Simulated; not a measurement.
# FH₅O₂Si₂: a spread of methods and bases, part 2 of 2

Gaussian basis; the settings change from run to run. Earlier steps stand in the parts before.

## 7. PBEsol/def2-TZVP

Set apart from the defaults: D3(BJ) with three-body dispersion, the search for lower states set to light.

in.yaml

```yaml
crystal:
  periodic: [false, false, false]
  atoms:
    - {symbol: O, position_ang: [-1.330537, -1.118511, 0.890692]}
    - {symbol: Si, position_ang: [0.199439, -0.632012, 0.529791]}
    - {symbol: O, position_ang: [0.947063, -1.584451, -0.583545]}
    - {symbol: Si, position_ang: [0.134246, 1.508908, -0.445241]}
    - {symbol: F, position_ang: [-1.222668, 1.573051, -1.316670]}
    - {symbol: H, position_ang: [-2.003273, -0.988358, 0.219205]}
    - {symbol: H, position_ang: [0.907754, -0.692729, 1.834102]}
    - {symbol: H, position_ang: [1.124905, -2.498008, -0.351225]}
    - {symbol: H, position_ang: [0.052912, 2.583708, 0.580058]}
    - {symbol: H, position_ang: [1.273158, 1.797402, -1.354165]}
basis:
  gaussian: {orbitals: def2-TZVP}
hamiltonian: {xc: {name: PBEsol}, dispersion: d3bjatm}
scf: {lower_state_search: light}
output: {forces: true}
```

Command:

```
$ dft run in.yaml --threads 4 --pin off --events-out ev --progress --plain --max-ram 10444MiB
```

The program printed:

```text
Functional definition: PBEsol
  name "PBEsol"
  cite "Perdew et al., Phys. Rev. Lett. 100, 136406 (2008) doi:10.1103/PhysRevLett.100.136406"
  cite "Perdew, Burke & Ernzerhof, Phys. Rev. Lett. 77, 3865 (1996) doi:10.1103/PhysRevLett.77.3865"
  parent pbesol
  exchange = pbesol_x
  correlation = pbesol_c
1182 factors; their error is unknown
mean field evaluation 1: about -22577.6050 eV, gradient 8.6e1 eV
mean field evaluation 2: about -22519.1670 eV, gradient 1.9e2 eV
mean field evaluation 4: about -22589.0032 eV, gradient 9.5e0 eV
mean field evaluation 8: about -22589.1947 eV, gradient 2.6e-1 eV
mean field evaluation 16: about -22589.1783 eV, gradient 4.5e-4 eV
mean field -22589.17825274 eV, -830.1369892933 hartree, gradient 3.4e-5 eV, S^2 0.000000; 0 other end points of the search recorded, 0 dependent functions left out
the calculation of the forces begins
reference -22589.17829619 eV, -830.1369908901 hartree; 29, 29 occupied and 168, 168 virtual orbitals, 1182 factors
Total energy: -22589.26404597 eV, -830.1401421365 hartree
Atom 0 at    -1.330537    -1.118511     0.890692 Å, force     0.150317    -0.174219     0.548094 eV/Å
Atom 1 at     0.199439    -0.632012     0.529791 Å, force     0.047847     0.249122    -0.074770 eV/Å
Atom 2 at     0.947063    -1.584451    -0.583545 Å, force     0.033427     0.446459    -0.381820 eV/Å
Atom 3 at     0.134246     1.508908    -0.445241 Å, force     0.140691    -0.239178     0.161171 eV/Å
Atom 4 at    -1.222668     1.573051    -1.316670 Å, force    -0.312976     0.018812    -0.198898 eV/Å
Atom 5 at    -2.003273    -0.988358     0.219205 Å, force    -0.436946     0.098780    -0.446869 eV/Å
Atom 6 at     0.907754    -0.692729     1.834102 Å, force     0.083990    -0.016186     0.215853 eV/Å
Atom 7 at     1.124905    -2.498008    -0.351225 Å, force     0.121787    -0.601750     0.160278 eV/Å
Atom 8 at     0.052912     2.583708     0.580058 Å, force    -0.008453     0.161550     0.161027 eV/Å
Atom 9 at     1.273158     1.797402    -1.354165 Å, force     0.180316     0.056611    -0.144065 eV/Å
Dipole moment:     0.106310    -0.249309     0.053284 e Å
```

It took 1.1 s on 4 threads of Intel Xeon 6975P-C, shared host.

Largest force 0.635 eV/Å, dipole 1.33 D.

## 8. B97/cc-pVTZ-DK

This run has unrestricted orbitals, relativity set to none.

in.yaml: that of step 7 with these lines changed.

```diff
@@ -14,5 +14,5 @@
 basis:
-  gaussian: {orbitals: def2-TZVP}
-hamiltonian: {xc: {name: PBEsol}, dispersion: d3bjatm}
-scf: {lower_state_search: light}
+  gaussian: {orbitals: cc-pVTZ-DK}
+magnetization: {spin_polarized: true, initial_magnetization: 0}
+hamiltonian: {xc: {name: B97}, pseudopotentials: {relativity: none}}
 output: {forces: true}
```

Same command.

The program printed:

```text
Functional definition: B97
  name "B97"
  cite "Becke, J. Chem. Phys. 107, 8554 (1997) doi:10.1063/1.475007"
  parameter cx = 0.1943
  parameter cx0 = 0.8094
  parameter cx1 = 0.5073
  parameter cx2 = 0.7481
  parameter css0 = 0.1737
  parameter css1 = 2.3487
  parameter css2 = -2.4868
  parameter cos0 = 0.9454
  parameter cos1 = 0.7471
  parameter cos2 = -4.5961
  exchange = spin_sum(e_x_unif_s*poly(b97_u_x, cx0, cx1, cx2)) + cx*exact_x
  correlation = spin_sum(e_c_pw_same_spin*poly(b97_u_same, css0, css1, css2))
      + integral(e_c_pw_opposite_spin*poly(b97_u_opposite, cos0, cos1, cos2))
1350 factors; their error is unknown
mean field evaluation 1: about -22633.7025 eV, gradient 5.5e1 eV
mean field evaluation 2: about -22613.9345 eV, gradient 9.3e1 eV
mean field evaluation 4: about -22642.8622 eV, gradient 2.7e0 eV
mean field evaluation 8: about -22642.8885 eV, gradient 3.0e-2 eV
mean field evaluation 16: about -22642.9143 eV, gradient 2.6e-5 eV
mean field -22642.91428678 eV, -832.1117521206 hartree, gradient 2.6e-5 eV, S^2 0.000000; 0 other end points of the search recorded, 0 dependent functions left out
the calculation of the forces begins
reference -22642.91431384 eV, -832.1117531150 hartree; 29, 29 occupied and 199, 199 virtual orbitals, 1350 factors
WARN: the results are in doubt because the basis set is contracted for relativity, which is off
Total energy: -22642.91431384 eV, -832.1117531150 hartree
Atom 0 at    -1.330537    -1.118511     0.890692 Å, force    -0.432977    -0.150242     0.134790 eV/Å
Atom 1 at     0.199439    -0.632012     0.529791 Å, force     0.214574     0.252092     0.228436 eV/Å
Atom 2 at     0.947063    -1.584451    -0.583545 Å, force     0.221766    -0.260739    -0.324557 eV/Å
Atom 3 at     0.134246     1.508908    -0.445241 Å, force     0.403257     0.087332     0.217249 eV/Å
Atom 4 at    -1.222668     1.573051    -1.316670 Å, force    -0.446951     0.033697    -0.294705 eV/Å
Atom 5 at    -2.003273    -0.988358     0.219205 Å, force    -0.021314     0.000654    -0.008648 eV/Å
Atom 6 at     0.907754    -0.692729     1.834102 Å, force     0.012212     0.006168     0.046938 eV/Å
Atom 7 at     1.124905    -2.498008    -0.351225 Å, force     0.007531    -0.027437    -0.000359 eV/Å
Atom 8 at     0.052912     2.583708     0.580058 Å, force     0.009257     0.034876     0.020606 eV/Å
Atom 9 at     1.273158     1.797402    -1.354165 Å, force     0.032643     0.023600    -0.019748 eV/Å
Dipole moment:     0.113188    -0.244130     0.056131 e Å
In doubt: the basis set is contracted for relativity, which is off
```

Run time: 5.5 s. Hardware: 4 threads of Intel Xeon 6975P-C, shared host; peak memory 0.87 GiB.

Largest force 0.536 eV/Å, dipole 1.32 D, ⟨S²⟩ 0.000. The log holds a warning on this run.

## 9. SVWN5/pcseg-2

Set apart from the defaults: high accuracy, the search for lower states set to full.

in.yaml: that of step 8 with these lines changed.

```diff
@@ -14,5 +14,5 @@
 basis:
-  gaussian: {orbitals: cc-pVTZ-DK}
-magnetization: {spin_polarized: true, initial_magnetization: 0}
-hamiltonian: {xc: {name: B97}, pseudopotentials: {relativity: none}}
-output: {forces: true}
+  gaussian: {orbitals: pcseg-2}
+hamiltonian: {xc: {name: SVWN5}}
+accuracy: high
+scf: {lower_state_search: full}
```

Same command.

The program printed:

```text
Functional definition: SVWN5
  name "SVWN5"
  cite "Dirac, Proc. Camb. Phil. Soc. 26, 376 (1930) doi:10.1017/S0305004100016108"
  cite "Slater, Phys. Rev. 81, 385 (1951) doi:10.1103/PhysRev.81.385"
  cite "Vosko, Wilk & Nusair, Can. J. Phys. 58, 1200 (1980) doi:10.1139/p80-159"
  exchange = slater_x
  correlation = vwn5_c
4125 factors; integrals over basis functions are off by at most 2.0e-8 eV
mean field evaluation 1: about -22533.1846 eV, gradient 9.0e1 eV
mean field evaluation 2: about -22533.1704 eV, gradient 9.0e1 eV
mean field evaluation 4: about -22544.9038 eV, gradient 2.0e1 eV
mean field evaluation 8: about -22546.0198 eV, gradient 4.0e-1 eV
mean field evaluation 16: about -22546.0163 eV, gradient 1.5e-4 eV
mean field -22546.01627199 eV, -828.5508157569 hartree, gradient 1.4e-8 eV, S^2 0.000000; 0 other end points of the search recorded, 0 dependent functions left out
reference -22546.01627670 eV, -828.5508159302 hartree; 29, 29 occupied and 199, 199 virtual orbitals, 4125 factors
Total energy: -22546.01627670 eV, -828.5508159302 hartree
```

Wall time 4.6 s (4 threads of Intel Xeon 6975P-C, shared host); peak memory 1.3 GiB.

## 10. B3LYP5/cc-pVDZ

Options: multiplicity 3, high accuracy.

in.yaml: that of step 9 with these lines changed.

```diff
@@ -14,5 +14,6 @@
 basis:
-  gaussian: {orbitals: pcseg-2}
-hamiltonian: {xc: {name: SVWN5}}
+  gaussian: {orbitals: cc-pVDZ}
+magnetization: {spin_polarized: true, initial_magnetization: 2}
+hamiltonian: {xc: {name: B3LYP5}}
 accuracy: high
-scf: {lower_state_search: full}
+output: {forces: true}
```

Same command.

The program printed:

```text
Functional definition: B3LYP5
  name "B3LYP5"
  cite "Stephens, Devlin, Chabalowski & Frisch, J. Phys. Chem. 98, 11623 (1994) doi:10.1021/j100096a001"
  cite "Becke, Phys. Rev. A 38, 3098 (1988) doi:10.1103/PhysRevA.38.3098"
  cite "Lee, Yang & Parr, Phys. Rev. B 37, 785 (1988) doi:10.1103/PhysRevB.37.785"
  cite "Vosko, Wilk & Nusair, Can. J. Phys. 58, 1200 (1980) doi:10.1139/p80-159"
  parameter a0 = 0.2
  parameter ax = 0.72
  parameter ac = 0.81
  exchange = (1 - a0 - ax)*slater_x + ax*b88_x + a0*exact_x
  correlation = (1 - ac)*vwn5_c + ac*lyp_c
2354 factors; integrals over basis functions are off by at most 4.0e-9 eV
mean field evaluation 1: about -22631.5945 eV, gradient 5.1e1 eV
mean field evaluation 2: about -22598.2483 eV, gradient 1.0e2 eV
mean field evaluation 4: about -22640.2548 eV, gradient 8.4e0 eV
mean field evaluation 8: about -22640.7085 eV, gradient 7.9e-1 eV
mean field evaluation 16: about -22640.7129 eV, gradient 3.3e-3 eV
mean field evaluation 32: about -22640.7129 eV, gradient 4.4e-7 eV
mean field -22640.71290386 eV, -832.0308527905 hartree, gradient 4.8e-8 eV, S^2 2.002844; 2 other end points of the search recorded, 0 dependent functions left out
the calculation of the forces begins
reference -22640.71294805 eV, -832.0308544145 hartree; 30, 28 occupied and 73, 75 virtual orbitals, 2354 factors
Total energy: -22640.71294805 eV, -832.0308544145 hartree
Atom 0 at    -1.330537    -1.118511     0.890692 Å, force    -0.671782    -0.126160     1.169531 eV/Å
Atom 1 at     0.199439    -0.632012     0.529791 Å, force     0.896027    -0.249744     0.267245 eV/Å
Atom 2 at     0.947063    -1.584451    -0.583545 Å, force     0.482927     0.148226    -0.877761 eV/Å
Atom 3 at     0.134246     1.508908    -0.445241 Å, force     2.150002     1.011487     0.844802 eV/Å
Atom 4 at    -1.222668     1.573051    -1.316670 Å, force    -2.000568     0.333548    -1.332610 eV/Å
Atom 5 at    -2.003273    -0.988358     0.219205 Å, force    -0.524011     0.019470    -0.615380 eV/Å
Atom 6 at     0.907754    -0.692729     1.834102 Å, force    -0.030465     0.097503     0.321058 eV/Å
Atom 7 at     1.124905    -2.498008    -0.351225 Å, force     0.078732    -0.420537     0.103549 eV/Å
Atom 8 at     0.052912     2.583708     0.580058 Å, force    -0.466323    -0.230639     0.421906 eV/Å
Atom 9 at     1.273158     1.797402    -1.354165 Å, force     0.085461    -0.583156    -0.302339 eV/Å
Dipole moment:     0.104292    -0.438902     0.213087 e Å
```

Run time: 5.5 s. Hardware: 4 threads of Intel Xeon 6975P-C, shared host; peak memory 0.68 GiB.

Largest force 2.522 eV/Å, dipole 2.40 D, ⟨S²⟩ 2.003.

## 11. All runs side by side

```csv
level,charge,multiplicity,geometry,functions,energy (eV),time
r2SCAN0/def2-TZVPP,0,3,relaxed,247,-22679.420,7.5 s
PBE-QIDH/x2c-TZVPPall,0,3,"relaxed, point charge",247,-22669.487,2.5 s
PBE-QIDH/6-31G,1,2,shaken,63,-22592.722,2.8 s
PBEsol/x2c-TZVPPall,0,1,relaxed,247,-22584.375,6 s
revPBE0/aug-cc-pVDZ,0,3,"relaxed, point charge",168,-22640.612,3.6 s
PBEsol/def2-TZVP,0,1,relaxed,197,-22589.264,1.1 s
B97/cc-pVTZ-DK,0,1,relaxed,228,-22642.914,5.5 s
SVWN5/pcseg-2,0,1,relaxed,228,-22546.016,4.6 s
B3LYP5/cc-pVDZ,0,3,relaxed,103,-22640.713,5.5 s
```

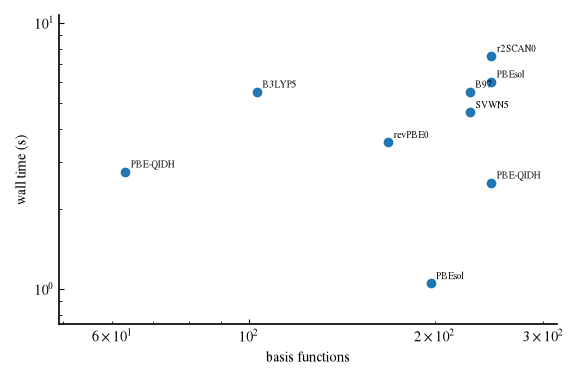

Wall time against the number of basis functions (shared host).

## 12. Results

This closing draws on all 2 parts.

```
                                         quantity                      value
                                             runs                          9
                                         quickest    PBEsol/def2-TZVP, 1.1 s
                                          slowest  r2SCAN0/def2-TZVPP, 7.5 s
spread of total energies, same state and geometry                    96.9 eV
```

**Reading.** r2SCAN0/def2-TZVPP took 7 times as long as PBEsol/def2-TZVP. The jobs differ in tasks and options as well as level. Total energies at one charge and spin differ by 97 eV between levels, so only differences within one level mean anything. Some of these runs are scalar-relativistic and others not, which shifts the totals of all-electron atoms past neon by several eV an atom and more; core potentials, where a basis has them, take the core out of the total altogether. At the PBE0-D4/def2-TZVP geometry and in the same state, the sound runs without point charges leave forces up to 0.63 eV/Å (PBEsol/def2-TZVP).
